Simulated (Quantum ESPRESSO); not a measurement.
Consider MgS, space group P6_3mc.

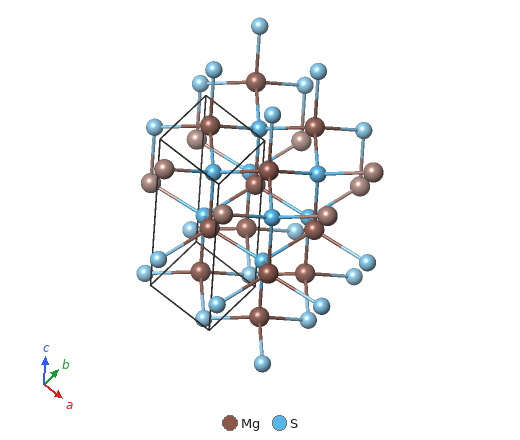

The structure (magnesium brown, sulfur blue). 2×2×1 cells are drawn. Some periodic images of atoms are drawn too.

Symmetry: P6_3mc, No. 186, hexagonal system. Conventional cell: a = 3.984 Å, b = 3.984 Å, c = 6.356 Å, α = 90.00°, β = 90.00°, γ = 120.00°. Nearest to Mg lie 4 S at 2.42 to 2.43 Å. Nearest to S lie 4 Mg at 2.42 to 2.43 Å. Farther neighbours and most contacts between anions are not listed.

```
Mg S
1.0
     3.98406    0.00000    0.00000
    -1.99203    3.45030    0.00000
     0.00000    0.00000    6.35629
Mg S
2 2
Direct
  0.66667 0.33333 0.49654
  0.33333 0.66667 0.99654
  0.33333 0.66667 0.37846
  0.66667 0.33333 0.87846
```

Method: DFT LDA, scalar-relativistic, plane waves, GBRV ultrasoft pseudopotentials (Quantum ESPRESSO 7.5). Settings: cutoff 45 Ry, 6×6×4 k-mesh, fixed occupations, response threshold 1.00e-16, field response on, q point (0, 0, 0). Semilocal functionals usually give gaps that are too small, and light masses that are too light along with them.

Question: Predict the ε∞.

With one main axis (hexagonal system), two principal values must be equal and the third, along that axis, is free. The principal values of the ε∞ are 4.20, 4.20 and 4.29.

ε∞:

```
4.20 0.00 0.00
0.00 4.20 0.00
0.00 0.00 4.29
```

Wall times in the study that this comes from, which may hold more runs than are used here (LDA, MgS, 4 atoms, cutoff 45 Ry), on shared hosts:

| program | run | k-mesh | dense mesh | hardware | runs | wall time |
| --- | --- | --- | --- | --- | --- | --- |
| Quantum ESPRESSO's pw.x | SCF | 6×6×4 | – | 4 MPI ranks of Arm Neoverse V1 | 2 | 8.1 to 14 s each |
| Quantum ESPRESSO's pw.x | cell relaxation | 6×6×4 | – | 4 MPI ranks of Arm Neoverse V1 | 1 | 1.7 min |
| Quantum ESPRESSO's pw.x | states at fixed density | 18×18×10 | 18×18×10 | 4 MPI ranks of Arm Neoverse V1 | 1 | 71 s |
| Quantum ESPRESSO's pw.x | bands at fixed density | – | – | 4 MPI ranks of Arm Neoverse V1 | 10 | 1.9 to 53 s each |
| Quantum ESPRESSO's pw.x | relaxation of atoms | 6×6×4 | – | 4 MPI ranks of Arm Neoverse V1 | 6 | 17 to 91 s each |
| Quantum ESPRESSO's ph.x | phonons by linear response | 6×6×4 | – | 4 MPI ranks of Arm Neoverse V1 | 1 | 6.2 min |
| Quantum ESPRESSO's dynmat.x | zone-centre modes, IR and Raman | 6×6×4 | – | 1 thread of Arm Neoverse V1 | 3 | 0.45 to 0.46 s each |

Each time is that of one step. Some steps read the files of earlier runs, which need not all be listed here.

[Launcher and loader lines and one remark on files are left out of these logs.]

[Logs are printed without paths, hosts, clocks, repeated set-up lines and the standing remarks that a program may print on its own settings, such as how far it seeks lower states.]

[Hosts, paths, dates, database ids (printed as entryN), source tags and the programs' standing remarks are cut or masked in the printed files.]
